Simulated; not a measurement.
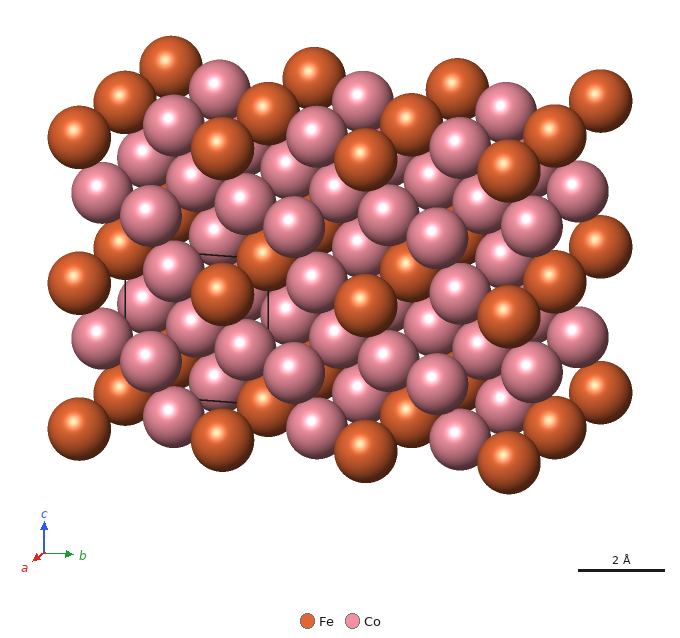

The structure as given in the input (spheres-only view of the cell of the calculation, repeated 2 × 3 × 2, seen slightly off an axis). An atom can appear more than once, as a periodic image.

## Run report: FeCo3, single-point calculation

The run: single-point calculation of FeCo3 (Pm-3m, 4 atoms in the cell). Method and program: DFT r2SCAN, scalar-relativistic, plane waves, PAW, spin-polarised.

The structure derives from a Materials Project entry. It belongs to a series of runs on one base structure; here: preconditioner: none. Figures and captions count atoms from 1; the log counts them from 0 in places.

Input file
```yaml
crystal:
  lattice:
    - [3.53570262, 0.0, 0.0]
    - [0.0, 3.53570262, 0.0]
    - [0.0, 0.0, 3.53570262]
  atoms:
    - { symbol: Fe, position: [0.0, 0.0, 0.0], spin: 3.21 }
    - { symbol: Co, position: [0.5, 0.5, 0.0], spin: 2.09 }
    - { symbol: Co, position: [0.5, 0.0, 0.5], spin: 2.09 }
    - { symbol: Co, position: [0.0, 0.5, 0.5], spin: 2.09 }
basis:
  ecutwfc: 500
kpoints:
  mp_grid: { grid: [12, 12, 12] }
hamiltonian:
  xc: r2scan
scf:
  occupations: { method: gaussian, width: 0.1 }
  mixing: { preconditioner: none }
  max_iter: 120
  lower_state_search: "off"
  initial_density: { chi_scale: 0, normalization: atom }
output:
  forces: true
  stress: true
  eigenvalues: true
  populations: true
magnetization:
  spin_polarized: true
```

Launched with:
```bash
dft run input.yaml --threads 1 --pin off --max-ram 2560MiB --backend cpu --events-out ev --progress --plain --runs-dir out
```

Output
```
Engine: dft, aarch64-unknown-linux-gnu
Pseudopotentials: kind: paw
Pseudopotential: Fe, paw, valence charge 16, recommended cutoff 500 eV (meta_gga), Fe.paw
Pseudopotential: Co, paw, valence charge 17, recommended cutoff 500 eV (meta_gga), Co.paw
Functional definition: r2SCAN
  parameter k0 = 0.174
  parameter k1 = 0.065
  parameter a1 = 4.9479
  exchange = r2scan_x(k0 = k0, k1 = k1, a1 = a1)
  correlation = r2scan_c
Crystal: 4 atoms, lattice volume = 44.201 Å³
Basis set: ecut = 500 eV, 1141 PW (Γ), exchange–correlation on 108×108×108 points (64 copies of the dense FFT grid, shifted against one another)
Bands: 46, of which v1, the nominal top of the filled ones, is band 34 counted from 1 (33 counted from 0)
Symmetry: 48 space group operations
Space group: Pm-3m (ITA 221), of the structure as read, at distance tolerance 3.5e-5 Å
Magnetic group: BNS 221.92 (UNI 1594), of the structure as read, at distance tolerance 3.5e-5 Å
k-points: 84 of 1728
Non-local potential: Fe, projectors of the file, l = 0: 3, l = 1: 2, l = 2: 3, l = 3: 1
Non-local potential: Co, projectors of the file, l = 0: 3, l = 1: 2, l = 2: 3, l = 3: 1
PAW form: soft (Blöchl's): semilocal exchange-correlation on the pseudo side does not see the compensation charge
PAW frozen core: Fe, regenerated for the run's functional (the file was generated under x = pbe(κ = 0.804, μ = 0.2195149727645171), c = pbe(β = 0.06672455060314922))
PAW frozen core: Co, regenerated for the run's functional (the file was generated under x = pbe(κ = 0.804, μ = 0.2195149727645171), c = pbe(β = 0.06672455060314922))
PAW one-centre angular grid: Fe, 590 points (default); XC on 160 Gauss nodes
PAW one-centre angular grid: Co, 590 points (default); XC on 160 Gauss nodes
Initial density: superposition of atomic densities (neutral atoms: chi_scale 0, normalization atom)
Starting moments: Σ|m| = 9.48 μB on 4 of 4 sites
Initial wavefunctions: pseudopotential atomic-orbital guess
Functional: x = r2scan, c = r2scan; τ floored in thin density (d = 2e-4 eV/Å³)
iter 1 solved again at ethr=2.43e-3 eV; its pass at ethr=3.10e-3 eV (dr2=1.63e0 eV) is discarded
SCF iter   1: F=-19878.957891 eV  HF=-19879.048856 eV  |F-HF|=9.10e-2  |Δ(HF+E_count)|=         —  Δρ=4.87e-2 (↑3.15e-2 ↓4.87e-2)  dr2=1.63e0  dr2_τ=1.86e-1  dr2_m=2.76e-1  M=8.134 μB ∫|m|=8.331 μB  β_m=0.30  ethr=2.43e-3  ⟨swp⟩=1.3  Hψ=36202  notcnv=0
SCF iter   2: F=-19865.011552 eV  HF=-19880.578520 eV  |F-HF|=1.56e1  |Δ(HF+E_count)|=    1.53e0  Δρ=1.66e-1 (↑3.80e-2 ↓1.66e-1)  dr2=1.73e1  dr2_τ=9.06e-2  dr2_m=1.98e0  M=8.188 μB ∫|m|=8.527 μB  β_m=0.30  ethr=2.43e-3  ⟨swp⟩=3.0  Hψ=15461  notcnv=0  defer=1  κ⁻¹=1.0e0(r=1)
SCF iter   3: F=-19880.371742 eV  HF=-19879.995774 eV  |F-HF|=3.76e-1  |Δ(HF+E_count)|=   5.83e-1  Δρ=2.60e-2 (↑1.89e-2 ↓2.60e-2)  dr2=5.40e-2  dr2_τ=7.95e-2  dr2_m=1.78e-1  M=8.116 μB ∫|m|=8.600 μB  β_m=0.30  ethr=2.43e-3  ⟨swp⟩=3.0  Hψ=12347  notcnv=0  defer=570  κ⁻¹=3.7e-3(r=2)
SCF iter   4: F=-19880.456551 eV  HF=-19880.207796 eV  |F-HF|=2.49e-1  |Δ(HF+E_count)|=   2.12e-1  Δρ=2.16e-2 (↑1.41e-2 ↓2.16e-2)  dr2=2.53e-2  dr2_τ=3.30e-3  dr2_m=1.15e-1  M=8.115 μB ∫|m|=8.699 μB  β_m=0.30  ethr=8.06e-5  ⟨swp⟩=2.0  Hψ=14058  notcnv=0  defer=653  κ⁻¹=3.0e-5(r=3)
SCF iter   5: F=-19880.507732 eV  HF=-19880.370569 eV  |F-HF|=1.37e-1  |Δ(HF+E_count)|=   1.63e-1  Δρ=1.59e-2 (↑1.59e-2 ↓1.53e-2)  dr2=2.07e-2  dr2_τ=2.20e-3  dr2_m=9.29e-2  M=8.108 μB ∫|m|=8.788 μB  β_m=0.30  ethr=3.77e-5  ⟨swp⟩=2.0  Hψ=14962  notcnv=0  defer=653  κ⁻¹=1.3e-5(r=4)
SCF iter   6: F=-19880.545294 eV  HF=-19880.448152 eV  |F-HF|=9.71e-2  |Δ(HF+E_count)|=   7.76e-2  Δρ=1.33e-2 (↑1.23e-2 ↓1.33e-2)  dr2=5.59e-3  dr2_τ=1.40e-3  dr2_m=6.38e-2  M=8.111 μB ∫|m|=8.863 μB  β_m=0.30  ethr=3.08e-5  ⟨swp⟩=2.1  Hψ=10212  notcnv=0  defer=653  κ⁻¹=3.7e-6(r=5)
SCF iter   7: F=-19880.569360 eV  HF=-19880.503740 eV  |F-HF|=6.56e-2  |Δ(HF+E_count)|=   5.56e-2  Δρ=1.08e-2 (↑1.07e-2 ↓1.08e-2)  dr2=1.19e-3  dr2_τ=9.98e-4  dr2_m=4.57e-2  M=8.115 μB ∫|m|=8.927 μB  β_m=1.20  ethr=8.34e-6  ⟨swp⟩=2.5  Hψ=12939  notcnv=0  defer=653
Mixer restart at iter 7: flushing history
spin-set hold released at iteration 7 (site moments contracting): the magnetisation degrees of freedom join the quasi-Newton model from the next iteration; the mixer history was flushed
SCF iter   8: F=-19880.597207 eV  HF=-19880.545286 eV  |F-HF|=5.19e-2  |Δ(HF+E_count)|=   4.15e-2  Δρ=3.35e-3 (↑2.68e-3 ↓3.35e-3)  dr2=1.13e-3  dr2_τ=7.95e-5  dr2_m=1.94e-3  M=8.079 μB ∫|m|=9.084 μB  β_m=1.20  ethr=1.77e-6  ⟨swp⟩=3.0  Hψ=17366  notcnv=0  defer=657  κ⁻¹=1.0e0(r=1)
SCF iter   9: F=-19880.604966 eV  HF=-19880.571736 eV  |F-HF|=3.32e-2  |Δ(HF+E_count)|=   2.64e-2  Δρ=2.51e-3 (↑1.74e-3 ↓2.51e-3)  dr2=1.15e-3  dr2_τ=3.40e-5  dr2_m=2.66e-4  M=8.090 μB ∫|m|=9.131 μB  β_m=1.20  ethr=1.68e-6  ⟨swp⟩=2.0  Hψ=14101  notcnv=0  defer=653  κ⁻¹=3.6e-2(r=2)
SCF iter  10: F=-19880.608683 eV  HF=-19880.586554 eV  |F-HF|=2.21e-2  |Δ(HF+E_count)|=   1.48e-2  Δρ=2.24e-3 (↑1.56e-3 ↓2.24e-3)  dr2=1.11e-3  dr2_τ=2.80e-5  dr2_m=1.57e-4  M=8.105 μB ∫|m|=9.149 μB  β_m=1.20  ethr=1.68e-6  ⟨swp⟩=2.0  Hψ=12819  notcnv=0  defer=653  κ⁻¹=1.3e-2(r=3)
SCF iter  11: F=-19880.611518 eV  HF=-19880.597493 eV  |F-HF|=1.40e-2  |Δ(HF+E_count)|=   1.09e-2  Δρ=2.18e-3 (↑1.34e-3 ↓2.18e-3)  dr2=1.28e-3  dr2_τ=2.48e-5  dr2_m=1.52e-4  M=8.116 μB ∫|m|=9.161 μB  β_m=1.20  ethr=1.66e-6  ⟨swp⟩=2.0  Hψ=12190  notcnv=0  defer=653  κ⁻¹=1.4e-3(r=4)
SCF iter  12: F=-19880.618828 eV  HF=-19880.617766 eV  |F-HF|=1.06e-3  |Δ(HF+E_count)|=   2.03e-2  Δρ=7.44e-4 (↑7.44e-4 ↓7.03e-4)  dr2=1.33e-4  dr2_τ=4.56e-6  dr2_m=3.10e-5  M=8.165 μB ∫|m|=9.215 μB  β_m=1.20  ethr=1.66e-6  ⟨swp⟩=2.3  Hψ=14379  notcnv=0  defer=653  κ⁻¹=3.4e-4(r=5)
SCF iter  13: F=-19880.618926 eV  HF=-19880.618385 eV  |F-HF|=5.40e-4  |Δ(HF+E_count)|=   6.20e-4  Δρ=5.93e-4 (↑4.14e-4 ↓5.93e-4)  dr2=5.88e-5  dr2_τ=2.18e-6  dr2_m=1.30e-5  M=8.163 μB ∫|m|=9.211 μB  β_m=1.20  ethr=1.98e-7  ⟨swp⟩=2.3  Hψ=12724  notcnv=0  defer=655  κ⁻¹=3.4e-4(r=6)
SCF iter  14: F=-19880.619180 eV  HF=-19880.618755 eV  |F-HF|=4.25e-4  |Δ(HF+E_count)|=   3.70e-4  Δρ=2.32e-4 (↑2.01e-4 ↓2.32e-4)  dr2=1.11e-5  dr2_τ=4.91e-7  dr2_m=3.82e-6  M=8.170 μB ∫|m|=9.216 μB  β_m=1.20  ethr=8.77e-8  ⟨swp⟩=2.3  Hψ=12615  notcnv=0  defer=655  κ⁻¹=1.7e-4(r=7)
SCF iter  15: F=-19880.619218 eV  HF=-19880.619188 eV  |F-HF|=2.94e-5  |Δ(HF+E_count)|=   4.33e-4  Δρ=1.26e-4 (↑7.63e-5 ↓1.26e-4)  dr2=4.52e-6  dr2_τ=8.55e-8  dr2_m=8.68e-7  M=8.167 μB ∫|m|=9.209 μB  β_m=1.20  ethr=1.65e-8  ⟨swp⟩=2.2  Hψ=12774  notcnv=0  defer=655  κ⁻¹=2.4e-5(r=8)
SCF iter  16: F=-19880.619220 eV  HF=-19880.619150 eV  |F-HF|=6.96e-5  |Δ(HF+E_count)|=   3.80e-5  Δρ=1.48e-4 (↑8.39e-5 ↓1.48e-4)  dr2=1.72e-6  dr2_τ=7.95e-8  dr2_m=3.90e-6  M=8.169 μB ∫|m|=9.211 μB  β_m=1.20  ethr=6.75e-9  ⟨swp⟩=2.4  Hψ=12965  notcnv=0  defer=655  κ⁻¹=1.2e-4(r=8)
SCF iter  17: F=-19880.619232 eV  HF=-19880.619229 eV  |F-HF|=2.57e-6  |Δ(HF+E_count)|=   7.89e-5  Δρ=3.67e-5 (↑2.88e-5 ↓3.67e-5)  dr2=1.67e-7  dr2_τ=6.38e-9  dr2_m=2.56e-7  M=8.167 μB ∫|m|=9.207 μB  β_m=1.20  ethr=2.56e-9  ⟨swp⟩=2.5  Hψ=13008  notcnv=0  defer=655  κ⁻¹=8.1e-5(r=8)
SCF iter  18: F=-19880.619232 eV  HF=-19880.619231 eV  |F-HF|=8.41e-7  |Δ(HF+E_count)|=   2.24e-6  Δρ=9.95e-6 (↑7.64e-6 ↓9.95e-6)  dr2=2.92e-8  dr2_τ=7.81e-10  dr2_m=2.68e-9  M=8.166 μB ∫|m|=9.206 μB  β_m=1.20  ethr=1.49e-10  ⟨swp⟩=10.6  Hψ=38609  notcnv=0  κ⁻¹=4.0e-6(r=8)
SCF iter  19: F=-19880.619232 eV  HF=-19880.619232 eV  |F-HF|=7.62e-8  |Δ(HF+E_count)|=   1.01e-6  Δρ=5.83e-6 (↑5.72e-6 ↓5.83e-6)  dr2=1.16e-8  dr2_τ=2.14e-10  dr2_m=2.81e-9  M=8.166 μB ∫|m|=9.206 μB  ethr=4.36e-11  ⟨swp⟩=4.6  Hψ=28563  notcnv=0
SCF 1 converged in 19 iterations: F = -19880.619232 eV  dr2 = 1.16e-8
  greatest PAW one-centre occupation: 1.005 electrons in one spin orbital (limit 2), on the Fe atom at site 0 (counted from 0), in its partial waves of l = 1
```

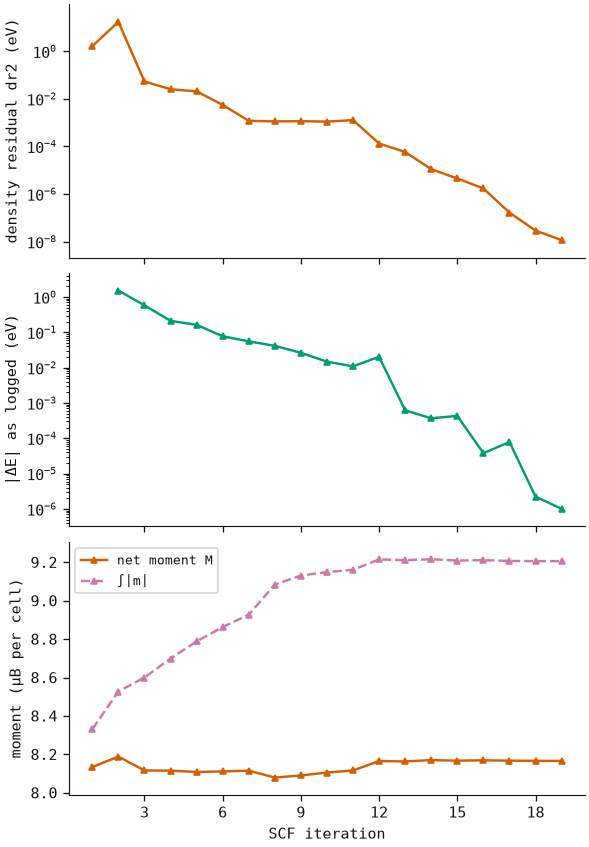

Convergence of the self-consistent field: density residual dr2, size of the energy change and magnetic moment against the SCF iteration. The residual comes down, with one marked jump up, by a factor of about 10, at step 2. The net moment goes from 8.1 to 8.2 μB per cell.

```
this state was not tested for a lower state beside it, because the mixer in use, unlike msr1, does not test its closes by its own steps (another_mixer; see scf.mixing.algorithm and scf.lower_state_search)
SCF converged after 19 iterations
Magnetization: 8.1663 μB (37.5832 up, 29.4168 down)
Absolute magnetization: 9.2107 μB (∫|ρ↑−ρ↓|, with the PAW one-centre terms)
Spin contamination: 0.2780 ħ² per cell (⟨S²⟩ above its minimum at these occupations)
Per-site moments (μB) at R_I (Å): [(2.918867365366667, 1.0312992107801802), (1.900132299123119, 1.0312992107801802), (1.9001322991231182, 1.0312992107801802), (1.9001322991231182, 1.0312992107801802)]
Free energy (F): -19880.619232 eV
Harris-Foulkes:  -19880.619232 eV  (|F-HF|=7.62e-8)
Internal energy: -19880.607802 eV  (E = F + TS)
E sigma→0 (E₀):  -19880.613517 eV
Entropy (-TS):   -0.011431 eV (-2.858 meV/atom)
Fermi energy:    18.737181 eV
--- Per-component energies (eV) ---
  E_band       = -1048.188195
  E_kinetic    = 1710.400299
  E_local      = -10623.718322  (includes V_loc(G=0)·N_el)
  E_nonlocal   = 1593.375702
  E_hartree    = 4459.199646
  E_xc         = -585.833148
  E_vxc        = -857.483404  (∫ρ·V_xc dr)
  E_paw        = -5951.810089  (= ΣΔE_a)
  E_vpaw       = -1845.426737  (= ΣTr[D̂ρ^β])
  E_aug_tail   = 0.000377  (compensation charges beyond the density's cutoff)
  E_vtau       = 56.255477  (kinetic-family band-sum trace: ∫τ·v_τ [+ j·A + Jᵃ·Aᵃ] dr)
  E_ewald      = -10481.047173
  E_core_change = -1.175094  (= ΣΔE_core)
  E_smearing   = -0.011431  (= −TS)
  E_closure    = -0.000000  (closes the sum)
  Σ components = -19880.619232   (vs F -19880.619232, Δ=0.00e0)
--- Forces (eV/Å), atoms counted from 1 ---
  atom   1  Fe    -0.00000000     0.00000000     0.00000000
  atom   2  Co    -0.00000000    -0.00000000    -0.00000000
  atom   3  Co    -0.00000000    -0.00000000    -0.00000000
  atom   4  Co     0.00000000     0.00000000    -0.00000000
  max |Σ_I F_I| component: 7.05e-29 eV/Å
--- Stress (GPa, compression-positive) ---
        0.244440       0.000000       0.000000
       -0.000000       0.244440       0.000000
        0.000000       0.000000       0.244440
  P = ⅓ Tr σ = 0.2444 GPa (2.444 kbar)
--- Band table (eV; the first three rows and the last of 168) ---
  k-point 0 ↑: bands = ["-81.6384", "-81.5902", "-81.5902", "-73.9648", "-43.5907", "-43.5907", "-43.5907", "-43.3278", "-43.3278", "-43.3278", "-43.3174", "-43.3174", "-43.3174", "-38.6471", "-38.6471", "-38.6471", "9.2304", "12.5735", "12.5735", "12.6555", "13.3905", "13.3905", "13.3905", "15.3520", "15.3520", "15.3520", "16.1225", "16.1225", "16.8937", "16.9335", "16.9335", "17.5210", "17.5210", "17.5210", "17.6961", "17.6961", "17.6961", "21.0494", "21.0494", "21.0494", "28.0589", "28.0589", "28.1106", "33.4954", "33.4954", "33.4954"]
  k-point 1 ↑: bands = ["-81.6377", "-81.5910", "-81.5902", "-73.9648", "-43.5893", "-43.5893", "-43.5883", "-43.3284", "-43.3284", "-43.3279", "-43.3199", "-43.3181", "-43.3181", "-38.6476", "-38.6472", "-38.6472", "9.3253", "12.6062", "12.6222", "12.6969", "13.4209", "13.4269", "13.4269", "15.3152", "15.3805", "15.3805", "16.0896", "16.1353", "16.8579", "16.8911", "16.9127", "17.3612", "17.3612", "17.5211", "17.5908", "17.5908", "17.6962", "20.5378", "21.3382", "21.3382", "28.0788", "28.1082", "28.7210", "33.0992", "33.0992", "33.2033"]
  k-point 2 ↑: bands = ["-81.6356", "-81.5931", "-81.5902", "-73.9648", "-43.5856", "-43.5856", "-43.5818", "-43.3304", "-43.3304", "-43.3283", "-43.3270", "-43.3195", "-43.3195", "-38.6490", "-38.6475", "-38.6475", "9.6063", "12.6806", "12.7617", "12.8278", "13.5106", "13.5361", "13.5361", "15.2081", "15.4651", "15.4651", "15.9957", "16.1727", "16.7392", "16.7683", "16.8675", "16.8918", "16.8918", "17.4183", "17.4183", "17.5213", "17.6964", "19.3822", "22.0588", "22.0588", "28.1404", "28.1579", "30.2746", "31.9708", "31.9708", "32.4952"]
  k-point 83 ↓: bands = ["-78.5130", "-78.5130", "-78.5130", "-69.5203", "-40.6093", "-40.4572", "-40.4572", "-40.4572", "-40.3073", "-40.3073", "-40.2490", "-40.2490", "-40.2490", "-34.2486", "-34.2486", "-34.2486", "14.0708", "14.0751", "14.0751", "14.0751", "17.5735", "17.7111", "17.7111", "17.7111", "17.8819", "17.8819", "17.8819", "17.9219", "17.9219", "18.1530", "18.1530", "18.1530", "20.3449", "20.3449", "20.3449", "20.7574", "20.7574", "20.7574", "20.8898", "20.8898", "26.2712", "26.2712", "26.2712", "26.4775", "39.9220", "39.9220"]
--- Löwdin populations: 4 sites ---
  site symbol       q [e]    m [muB]
     0     Fe     15.7337     2.9363
     1     Co     16.7580     1.8842
     2     Co     16.7580     1.8842
     3     Co     16.7580     1.8842
  spilling = 0.014810 (of n_electrons = 67.000000)
```

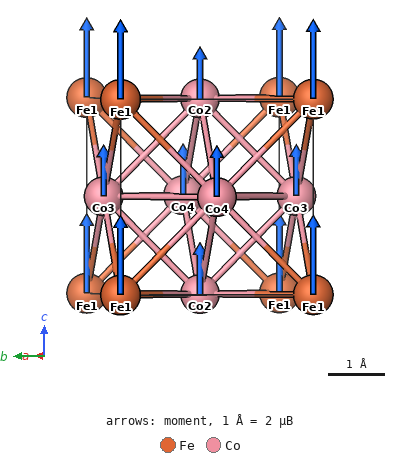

Magnetic moments of the sites as blue arrows (ball-and-stick view of the cell of the calculation, seen at an oblique angle; atoms are numbered from 1 in the order of the input); small moments hardly show. The run is collinear, so the axis drawn is arbitrary. Site moments: Fe1 (2.92 μB); all 3 Co atoms (1.90 μB). They are counted near the atoms and needn't add up to the moment of the cell.

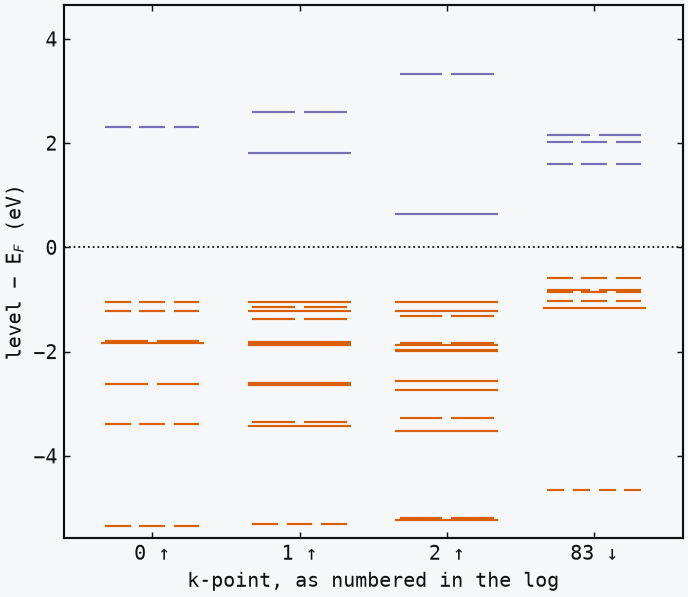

Kohn–Sham levels near the Fermi level (dotted) at the few k-points that the log prints; levels within 0.02 eV of each other stand side by side. The system is metallic on the full mesh.

Key numbers

| quantity | value |
| --- | --- |
| outcome | converged |
| space group (tolerance 0.01 Å) | Pm-3m (221) |
| electrons treated | 67 |
| free energy | −19880.6192 eV |
| Fermi energy | 18.737 eV |
| gap on the k-point mesh | none (metallic) |
| net moment of the cell | 8.17 μB |
| integrated absolute moment | 9.21 μB |
| pressure | 0.24 GPa |
| largest force (length of the vector) | under 0.001 eV/Å |
| hardware | 1 thread of Arm Neoverse V1, 24 GiB of memory available, shared host |
| wall time | 1.7 min |
| peak memory | 0.63 GiB |

Notes

The electronic state found may not be the lowest one. The program warns: the state was not tested for a lower one.
